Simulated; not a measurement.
# CH4AlBO: one molecule under many settings

Aim: run CH4AlBO under a spread of inputs, and see what each costs and gives.

Method: the settings change from run to run; program: unnamed code, Gaussian basis.

1 further run of the same task is left out (it didn't finish).

### Step 1. The molecule

The geometry comes from an earlier relaxation with PBE0-D4 in a triple-zeta def2 set; it is a stationary point, not always the lowest conformer.

8 atoms, charge 0, spin multiplicity 1.

Atoms are counted from 1 here; the program's logs count them from 0.

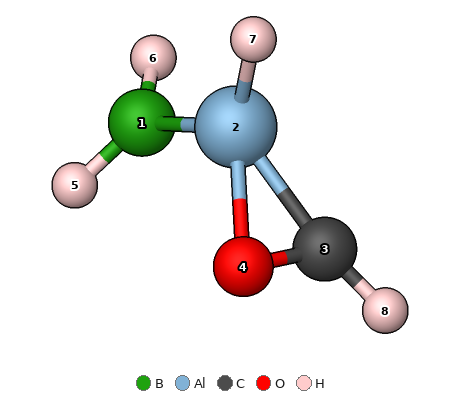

The structure; boron green, aluminium light blue, carbon dark grey, oxygen red, hydrogen pink; atoms are numbered from 1 in the order of the file.

### Step 2. wB97M-V/def2-SVPD

Set apart from the defaults: charge +1, multiplicity 2.

The input, in.yaml:

```yaml
crystal:
  periodic: [false, false, false]
  atoms:
    - {symbol: B, position_ang: [-1.415348, 1.022153, 0.090439]}
    - {symbol: Al, position_ang: [0.489223, 0.205657, 0.525457]}
    - {symbol: C, position_ang: [1.196608, -1.063930, -0.771313]}
    - {symbol: O, position_ang: [0.642588, -1.730640, 0.124736]}
    - {symbol: H, position_ang: [-2.409538, 0.353730, 0.026077]}
    - {symbol: H, position_ang: [-1.579151, 2.189505, -0.133448]}
    - {symbol: H, position_ang: [1.502481, 0.590319, 1.682553]}
    - {symbol: H, position_ang: [1.665336, -1.624093, -1.600200]}
basis:
  gaussian: {orbitals: def2-SVPD}
total_charge: 1
magnetization: {spin_polarized: true, initial_magnetization: 1}
hamiltonian: {xc: {name: wB97M-V}}
output: {forces: true}
```

Run with:

```sh
> dft run in.yaml --threads 2 --pin off --events-out ev --progress --plain --max-ram 4352MiB
```

What it wrote:

```text
Functional definition: wB97M-V
  name "wB97M-V"
  cite "Mardirossian & Head-Gordon, J. Chem. Phys. 144, 214110 (2016) doi:10.1063/1.4952647"
  cite "Becke, J. Chem. Phys. 107, 8554 (1997) doi:10.1063/1.475007"
  cite "Vydrov & Van Voorhis, J. Chem. Phys. 133, 244103 (2010) doi:10.1063/1.3521275"
  # Of w^i u^j: cxij and so on, Table III.
  parameter omega = 0.3/bohr
  parameter cx = 0.15
  parameter cx01 = 1.007
  parameter cx10 = 0.259
  parameter css00 = 0.443
  parameter css04 = -1.437
  parameter css10 = -4.535
  parameter css20 = -3.390
  parameter css43 = 4.278
  parameter cos00 = 1.000
  parameter cos10 = 1.358
  parameter cos20 = 2.924
  parameter cos21 = -8.812
  parameter cos60 = -1.390
  parameter cos61 = 9.142
  parameter b = 6.0
  parameter c = 0.01
  gx(w, u) = 1 - cx + cx01*u + cx10*w
  gss(w, u) = css00 + css04*u^4 + css10*w + css20*w^2 + css43*w^4*u^3
  gos(w, u) = cos00 + cos10*w + (cos20 + cos21*u)*w^2 + (cos60 + cos61*u)*w^6
  exchange = spin_sum(e_x_unif_sr(omega)*gx(b97_w, b97_u_x)) + cx*exact_x_sr(omega) + exact_x_lr(omega)
  correlation = spin_sum(e_c_pw_mod_same_spin*gss(b97_w, b97_u_same))
      + integral(e_c_pw_mod_opposite_spin*gos(b97_w_opposite, b97_u_opposite)) + vv10(b, c)
1007 factors; their error is unknown
425 factors; integrals over basis functions are off by at most 1.7e-5 eV
mean field evaluation 1: about -10393.1562 eV, gradient 4.8e1 eV
mean field evaluation 2: about -10353.4983 eV, gradient 9.7e1 eV
mean field evaluation 4: about -10403.3832 eV, gradient 2.9e0 eV
mean field evaluation 8: about -10403.5313 eV, gradient 5.4e-1 eV
mean field evaluation 16: about -10403.6130 eV, gradient 3.6e-2 eV
mean field evaluation 32: about -10403.4282 eV, gradient 5.0e-1 eV
mean field -10403.61307699 eV, -382.3257287571 hartree, gradient 3.2e-5 eV, S^2 0.766404; 2 other end points of the search recorded, 0 dependent functions left out
the calculation of the forces begins
reference -10403.61313387 eV, -382.3257308476 hartree; 18, 17 occupied and 101, 102 virtual orbitals, 1007 factors
Total energy: -10403.61313387 eV, -382.3257308476 hartree
Atom 0 at    -1.415348     1.022153     0.090439 Å, force    -1.425881     0.928334    -0.930940 eV/Å
Atom 1 at     0.489223     0.205657     0.525457 Å, force     0.629337     0.884767     1.615868 eV/Å
Atom 2 at     1.196608    -1.063930    -0.771313 Å, force    -1.309058    -2.945460     0.540013 eV/Å
Atom 3 at     0.642588    -1.730640     0.124736 Å, force     1.344119     1.327176    -1.155204 eV/Å
Atom 4 at    -2.409538     0.353730     0.026077 Å, force     0.359797    -0.587154     0.277045 eV/Å
Atom 5 at    -1.579151     2.189505    -0.133448 Å, force     0.589655     0.009504     0.182234 eV/Å
Atom 6 at     1.502481     0.590319     1.682553 Å, force    -0.434718    -0.091932    -0.048013 eV/Å
Atom 7 at     1.665336    -1.624093    -1.600200 Å, force     0.246749     0.474763    -0.481003 eV/Å
Dipole moment:    -0.026186     0.213496    -0.348457 e Å
```

Run time: 29 s. Hardware: 2 threads of Arm Neoverse V2, shared host; peak memory 0.58 GiB.

Largest force 3.268 eV/Å, ⟨S²⟩ 0.766.

### Step 3. wB97M-V/def2-mTZVP

Changes to in.yaml since step 2:

```diff
@@ -12,5 +12,3 @@
 basis:
-  gaussian: {orbitals: def2-SVPD}
-total_charge: 1
-magnetization: {spin_polarized: true, initial_magnetization: 1}
+  gaussian: {orbitals: def2-mTZVP}
 hamiltonian: {xc: {name: wB97M-V}}
```

The command is unchanged.

What it wrote:

```text
Functional definition: wB97M-V
  name "wB97M-V"
  cite "Mardirossian & Head-Gordon, J. Chem. Phys. 144, 214110 (2016) doi:10.1063/1.4952647"
  cite "Becke, J. Chem. Phys. 107, 8554 (1997) doi:10.1063/1.475007"
  cite "Vydrov & Van Voorhis, J. Chem. Phys. 133, 244103 (2010) doi:10.1063/1.3521275"
  # Of w^i u^j: cxij and so on, Table III.
  parameter omega = 0.3/bohr
  parameter cx = 0.15
  parameter cx01 = 1.007
  parameter cx10 = 0.259
  parameter css00 = 0.443
  parameter css04 = -1.437
  parameter css10 = -4.535
  parameter css20 = -3.390
  parameter css43 = 4.278
  parameter cos00 = 1.000
  parameter cos10 = 1.358
  parameter cos20 = 2.924
  parameter cos21 = -8.812
  parameter cos60 = -1.390
  parameter cos61 = 9.142
  parameter b = 6.0
  parameter c = 0.01
  gx(w, u) = 1 - cx + cx01*u + cx10*w
  gss(w, u) = css00 + css04*u^4 + css10*w + css20*w^2 + css43*w^4*u^3
  gos(w, u) = cos00 + cos10*w + (cos20 + cos21*u)*w^2 + (cos60 + cos61*u)*w^6
  exchange = spin_sum(e_x_unif_sr(omega)*gx(b97_w, b97_u_x)) + cx*exact_x_sr(omega) + exact_x_lr(omega)
  correlation = spin_sum(e_c_pw_mod_same_spin*gss(b97_w, b97_u_same))
      + integral(e_c_pw_mod_opposite_spin*gos(b97_w_opposite, b97_u_opposite)) + vv10(b, c)
898 factors; integrals over basis functions are off by at most 1.0e-3 eV
263 factors; integrals over basis functions are off by at most 1.2e-5 eV
mean field evaluation 1: about -10416.4513 eV, gradient 3.8e1 eV
mean field evaluation 2: about -10415.3916 eV, gradient 4.9e1 eV
mean field evaluation 4: about -10419.2803 eV, gradient 1.7e0 eV
mean field evaluation 8: about -10419.3778 eV, gradient 9.4e-2 eV
mean field evaluation 16: about -10419.3779 eV, gradient 4.7e-4 eV
mean field -10419.37792440 eV, -382.9050762138 hartree, gradient 5.9e-5 eV, S^2 0.000000; 0 other end points of the search recorded, 0 dependent functions left out
the calculation of the forces begins
reference -10419.37798136 eV, -382.9050783069 hartree; 18, 18 occupied and 78, 78 virtual orbitals, 898 factors
Total energy: -10419.37798136 eV, -382.9050783069 hartree
Atom 0 at    -1.415348     1.022153     0.090439 Å, force    -0.110610     0.051917    -0.020498 eV/Å
Atom 1 at     0.489223     0.205657     0.525457 Å, force    -0.035235     0.120132     0.156195 eV/Å
Atom 2 at     1.196608    -1.063930    -0.771313 Å, force     0.311948     0.201664    -0.503741 eV/Å
Atom 3 at     0.642588    -1.730640     0.124736 Å, force    -0.207331    -0.265676     0.315968 eV/Å
Atom 4 at    -2.409538     0.353730     0.026077 Å, force     0.147167     0.107536     0.011218 eV/Å
Atom 5 at    -1.579151     2.189505    -0.133448 Å, force     0.013404    -0.179224     0.029603 eV/Å
Atom 6 at     1.502481     0.590319     1.682553 Å, force    -0.071546    -0.025380    -0.076805 eV/Å
Atom 7 at     1.665336    -1.624093    -1.600200 Å, force    -0.047797    -0.010970     0.088059 eV/Å
Dipole moment:     0.084872    -0.019798    -0.280227 e Å
```

It took 7 s on 2 threads of Arm Neoverse V2, shared host.

Largest force 0.626 eV/Å, dipole 1.41 D.

### Step 4. PBE/6-31++G**

Options: a grid of angular degree 11, D4 dispersion.

Changes to in.yaml since step 3:

```diff
@@ -12,4 +12,3 @@
 basis:
-  gaussian: {orbitals: def2-mTZVP}
-hamiltonian: {xc: {name: wB97M-V}}
-output: {forces: true}
+  gaussian: {orbitals: "6-31++G**", final_grid: {core_spheres: 5, valence_spheres: 4, degree: 11}}
+hamiltonian: {xc: {name: PBE}, dispersion: d4}
```

Same command.

What it wrote:

```text
Functional definition: PBE
  name "PBE"
  cite "Perdew, Burke & Ernzerhof, Phys. Rev. Lett. 77, 3865 (1996) doi:10.1103/PhysRevLett.77.3865"
  parent pbe
  parameter kappa = 0.804
  parameter beta = 0.06672455060314922
  exchange = pbe_x(kappa = kappa, mu = beta*pi^2/3)
  correlation = pbe_c(beta = beta)
994 factors; their error is unknown
mean field evaluation 1: about -10404.5853 eV, gradient 5.0e1 eV
mean field evaluation 2: about -10385.0014 eV, gradient 1.1e2 eV
mean field evaluation 4: about -10411.1443 eV, gradient 7.3e0 eV
mean field evaluation 8: about -10411.2675 eV, gradient 7.6e-2 eV
mean field evaluation 16: about -10411.1826 eV, gradient 7.0e-5 eV
mean field -10411.18257939 eV, -382.6039028395 hartree, gradient 7.0e-5 eV, S^2 0.000000; 0 other end points of the search recorded, 0 dependent functions left out
reference -10411.18266173 eV, -382.6039058654 hartree; 18, 18 occupied and 86, 86 virtual orbitals, 994 factors
Total energy: -10411.30978274 eV, -382.6085774766 hartree
```

Run time: 0.5 s. Hardware: 2 threads of Arm Neoverse V2, shared host.

### Step 5. wB97X-V/def2-TZVP

Set apart from the defaults: multiplicity 3, finite nuclei.

Changes to in.yaml since step 4:

```diff
@@ -12,3 +12,5 @@
 basis:
-  gaussian: {orbitals: "6-31++G**", final_grid: {core_spheres: 5, valence_spheres: 4, degree: 11}}
-hamiltonian: {xc: {name: PBE}, dispersion: d4}
+  gaussian: {orbitals: def2-TZVP, nuclear_model: gaussian}
+magnetization: {spin_polarized: true, initial_magnetization: 2}
+hamiltonian: {xc: {name: wB97X-V}}
+output: {forces: true}
```

Same command.

What it wrote:

```text
Functional definition: wB97X-V
  name "wB97X-V"
  cite "Mardirossian & Head-Gordon, Phys. Chem. Chem. Phys. 16, 9904 (2014) doi:10.1039/C3CP54374A"
  cite "Becke, J. Chem. Phys. 107, 8554 (1997) doi:10.1063/1.475007"
  cite "Vydrov & Van Voorhis, J. Chem. Phys. 133, 244103 (2010) doi:10.1063/1.3521275"
  parameter omega = 0.3/bohr
  parameter cx = 0.167
  parameter cx1 = 0.603
  parameter cx2 = 1.194
  parameter css0 = 0.556
  parameter css1 = -0.257
  parameter cos0 = 1.219
  parameter cos1 = -1.850
  parameter b = 6.0
  parameter c = 0.01
  exchange = spin_sum(e_x_unif_sr(omega)*poly(b97_u_x, 1 - cx, cx1, cx2)) + cx*exact_x_sr(omega) + exact_x_lr(omega)
  correlation = spin_sum(e_c_pw_same_spin*poly(b97_u_same, css0, css1))
      + integral(e_c_pw_opposite_spin*poly(b97_u_opposite, cos0, cos1)) + vv10(b, c)
935 factors; their error is unknown
259 factors; integrals over basis functions are off by at most 1.9e-5 eV
mean field evaluation 1: about -10412.2224 eV, gradient 3.1e1 eV
mean field evaluation 2: about -10407.0993 eV, gradient 4.8e1 eV
mean field evaluation 4: about -10416.6903 eV, gradient 3.0e0 eV
mean field evaluation 8: about -10417.0826 eV, gradient 3.5e-1 eV
mean field evaluation 16: about -10417.1040 eV, gradient 1.3e-2 eV
mean field -10417.10396816 eV, -382.8215098634 hartree, gradient 4.7e-5 eV, S^2 2.008900; 0 other end points of the search recorded, 0 dependent functions left out
the calculation of the forces begins
reference -10417.10396626 eV, -382.8215097933 hartree; 19, 17 occupied and 135, 137 virtual orbitals, 935 factors
Total energy: -10417.10396626 eV, -382.8215097933 hartree
Atom 0 at    -1.415348     1.022153     0.090439 Å, force    -0.009692     0.124059    -0.125702 eV/Å
Atom 1 at     0.489223     0.205657     0.525457 Å, force    -0.376105     0.352525     1.006151 eV/Å
Atom 2 at     1.196608    -1.063930    -0.771313 Å, force     1.762629    -1.229470    -3.213440 eV/Å
Atom 3 at     0.642588    -1.730640     0.124736 Å, force    -1.482008    -0.432503     2.594442 eV/Å
Atom 4 at    -2.409538     0.353730     0.026077 Å, force     0.039082    -0.032140     0.053639 eV/Å
Atom 5 at    -1.579151     2.189505    -0.133448 Å, force    -0.006038     0.004154    -0.020137 eV/Å
Atom 6 at     1.502481     0.590319     1.682553 Å, force    -0.070030     0.053331    -0.062469 eV/Å
Atom 7 at     1.665336    -1.624093    -1.600200 Å, force     0.142161     1.160043    -0.232483 eV/Å
Dipole moment:     0.015270     0.099301    -0.180900 e Å
```

Wall time 13 s (2 threads of Arm Neoverse V2, shared host); peak memory 0.5 GiB.

Largest force 3.866 eV/Å, dipole 0.99 D, ⟨S²⟩ 2.009.

### Step 6. wB97M-V/def2-TZVPP

Options: unrestricted orbitals, a point charge of 2.00 e beside it, high accuracy.

Changes to in.yaml since step 5:

```diff
@@ -12,5 +12,6 @@
 basis:
-  gaussian: {orbitals: def2-TZVP, nuclear_model: gaussian}
-magnetization: {spin_polarized: true, initial_magnetization: 2}
-hamiltonian: {xc: {name: wB97X-V}}
+  gaussian: {orbitals: def2-TZVPP, point_charges: [{charge: 2.00, position_ang: [4.217, -0.913, 0.754]}]}
+magnetization: {spin_polarized: true, initial_magnetization: 0}
+hamiltonian: {xc: {name: wB97M-V}}
+accuracy: high
 output: {forces: true}
```

Same command.

What it wrote:

```text
Functional definition: wB97M-V
  name "wB97M-V"
  cite "Mardirossian & Head-Gordon, J. Chem. Phys. 144, 214110 (2016) doi:10.1063/1.4952647"
  cite "Becke, J. Chem. Phys. 107, 8554 (1997) doi:10.1063/1.475007"
  cite "Vydrov & Van Voorhis, J. Chem. Phys. 133, 244103 (2010) doi:10.1063/1.3521275"
  # Of w^i u^j: cxij and so on, Table III.
  parameter omega = 0.3/bohr
  parameter cx = 0.15
  parameter cx01 = 1.007
  parameter cx10 = 0.259
  parameter css00 = 0.443
  parameter css04 = -1.437
  parameter css10 = -4.535
  parameter css20 = -3.390
  parameter css43 = 4.278
  parameter cos00 = 1.000
  parameter cos10 = 1.358
  parameter cos20 = 2.924
  parameter cos21 = -8.812
  parameter cos60 = -1.390
  parameter cos61 = 9.142
  parameter b = 6.0
  parameter c = 0.01
  gx(w, u) = 1 - cx + cx01*u + cx10*w
  gss(w, u) = css00 + css04*u^4 + css10*w + css20*w^2 + css43*w^4*u^3
  gos(w, u) = cos00 + cos10*w + (cos20 + cos21*u)*w^2 + (cos60 + cos61*u)*w^6
  exchange = spin_sum(e_x_unif_sr(omega)*gx(b97_w, b97_u_x)) + cx*exact_x_sr(omega) + exact_x_lr(omega)
  correlation = spin_sum(e_c_pw_mod_same_spin*gss(b97_w, b97_u_same))
      + integral(e_c_pw_mod_opposite_spin*gos(b97_w_opposite, b97_u_opposite)) + vv10(b, c)
3279 factors; integrals over basis functions are off by at most 3.5e-8 eV
480 factors; integrals over basis functions are off by at most 1.7e-9 eV
mean field evaluation 1: about -10416.5892 eV, gradient 3.1e1 eV
mean field evaluation 2: about -10414.6826 eV, gradient 4.2e1 eV
mean field evaluation 4: about -10420.9639 eV, gradient 2.6e0 eV
mean field evaluation 8: about -10421.0975 eV, gradient 2.3e-1 eV
mean field evaluation 16: about -10421.0993 eV, gradient 2.7e-3 eV
mean field evaluation 32: about -10421.0993 eV, gradient 8.2e-8 eV
mean field -10421.09929258 eV, -382.9683353274 hartree, gradient 8.2e-8 eV, S^2 0.000000; 1 other end points of the search recorded, 0 dependent functions left out
the calculation of the forces begins
reference -10421.09929784 eV, -382.9683355207 hartree; 18, 18 occupied and 173, 173 virtual orbitals, 3279 factors
Total energy: -10421.09929784 eV, -382.9683355207 hartree
Atom 0 at    -1.415348     1.022153     0.090439 Å, force    -0.491584     0.493793    -0.077071 eV/Å
Atom 1 at     0.489223     0.205657     0.525457 Å, force    -0.283606     0.277521    -0.016109 eV/Å
Atom 2 at     1.196608    -1.063930    -0.771313 Å, force     1.151171    -0.669076    -0.283097 eV/Å
Atom 3 at     0.642588    -1.730640     0.124736 Å, force     0.174731     0.067291     0.038627 eV/Å
Atom 4 at    -2.409538     0.353730     0.026077 Å, force     0.495237    -0.110669     0.099444 eV/Å
Atom 5 at    -1.579151     2.189505    -0.133448 Å, force     0.301020    -0.333633     0.104210 eV/Å
Atom 6 at     1.502481     0.590319     1.682553 Å, force     0.901699    -0.391880     0.136751 eV/Å
Atom 7 at     1.665336    -1.624093    -1.600200 Å, force    -0.479650     0.008936    -0.112501 eV/Å
Dipole moment:    -1.218300     0.290633    -0.457657 e Å
```

Wall time 95 s (2 threads of Arm Neoverse V2, shared host); peak memory 1.8 GiB.

Largest force 1.361 eV/Å, dipole 6.40 D, ⟨S²⟩ 0.000.

### Step 7. CAM-B3LYP/cc-pVTZ-DK

Set apart from the defaults: atoms shaken by 0.08 Å, the search for lower states set to full.

The input, in.yaml:

```yaml
crystal:
  periodic: [false, false, false]
  atoms:
    - {symbol: B, position_ang: [-1.418574, 1.063403, 0.118823]}
    - {symbol: Al, position_ang: [0.539970, 0.116930, 0.628403]}
    - {symbol: C, position_ang: [1.208336, -1.182980, -0.735594]}
    - {symbol: O, position_ang: [0.538162, -1.759513, 0.057163]}
    - {symbol: H, position_ang: [-2.461956, 0.372790, 0.082302]}
    - {symbol: H, position_ang: [-1.520063, 2.274999, -0.098594]}
    - {symbol: H, position_ang: [1.558326, 0.658572, 1.707143]}
    - {symbol: H, position_ang: [1.714496, -1.656918, -1.580217]}
basis:
  gaussian: {orbitals: cc-pVTZ-DK}
hamiltonian: {xc: {name: CAM-B3LYP}}
scf: {lower_state_search: full}
output: {forces: true}
```

Same command.

What it wrote:

```text
Functional definition: CAM-B3LYP
  name "CAM-B3LYP"
  cite "Yanai, Tew & Handy, Chem. Phys. Lett. 393, 51 (2004) doi:10.1016/j.cplett.2004.06.011"
  cite "Iikura, Tsuneda, Yanai & Hirao, J. Chem. Phys. 115, 3540 (2001) doi:10.1063/1.1383587"
  cite "Becke, Phys. Rev. A 38, 3098 (1988) doi:10.1103/PhysRevA.38.3098"
  cite "Lee, Yang & Parr, Phys. Rev. B 37, 785 (1988) doi:10.1103/PhysRevB.37.785"
  cite "Vosko, Wilk & Nusair, Can. J. Phys. 58, 1200 (1980) doi:10.1139/p80-159"
  parameter alpha = 0.19
  parameter beta = 0.46
  parameter omega = 0.33/bohr
  parameter ac = 0.81
  # Exact exchange under (alpha + beta erf(omega r))/r, Becke's under what is left of 1/r.
  exchange = (1 - alpha - beta)*b88_x + beta*b88_x_sr(omega) + alpha*exact_x + beta*exact_x_lr(omega)
  correlation = (1 - ac)*vwn5_c + ac*lyp_c
1069 factors; their error is unknown
274 factors; integrals over basis functions are off by at most 1.5e-5 eV
mean field evaluation 1: about -10430.4651 eV, gradient 4.1e1 eV
mean field evaluation 2: about -10428.6582 eV, gradient 5.5e1 eV
mean field evaluation 4: about -10433.5842 eV, gradient 2.2e0 eV
mean field evaluation 8: about -10433.6220 eV, gradient 4.5e-2 eV
mean field evaluation 16: about -10433.6220 eV, gradient 3.5e-5 eV
mean field -10433.62199586 eV, -383.4285361847 hartree, gradient 3.5e-5 eV, S^2 0.000000; 0 other end points of the search recorded, 0 dependent functions left out
the calculation of the forces begins
reference -10433.62213345 eV, -383.4285412412 hartree; 18, 18 occupied and 162, 162 virtual orbitals, 1069 factors
Total energy: -10433.62213345 eV, -383.4285412412 hartree
Relativity: scalar
Atom 0 at    -1.418574     1.063403     0.118823 Å, force    -0.065205    -0.365334     0.277407 eV/Å
Atom 1 at     0.539970     0.116930     0.628403 Å, force    -0.666557     0.674506    -1.111295 eV/Å
Atom 2 at     1.208336    -1.182980    -0.735594 Å, force     2.352239     4.101114    -2.241127 eV/Å
Atom 3 at     0.538162    -1.759513     0.057163 Å, force    -2.425613    -3.176370     3.046385 eV/Å
Atom 4 at    -2.461956     0.372790     0.082302 Å, force     0.942214     0.792165    -0.061235 eV/Å
Atom 5 at    -1.520063     2.274999    -0.098594 Å, force    -0.005322    -0.948919     0.102982 eV/Å
Atom 6 at     1.558326     0.658572     1.707143 Å, force    -0.029645    -0.338288     0.104371 eV/Å
Atom 7 at     1.714496    -1.656918    -1.580217 Å, force    -0.102113    -0.738875    -0.117488 eV/Å
Dipole moment:     0.140204    -0.151162    -0.185651 e Å
```

Wall time 3.3 s (2 threads of Arm Neoverse V2, shared host); peak memory 0.42 GiB.

Largest force 5.232 eV/Å, dipole 1.33 D.

[end of part 1 of 2]
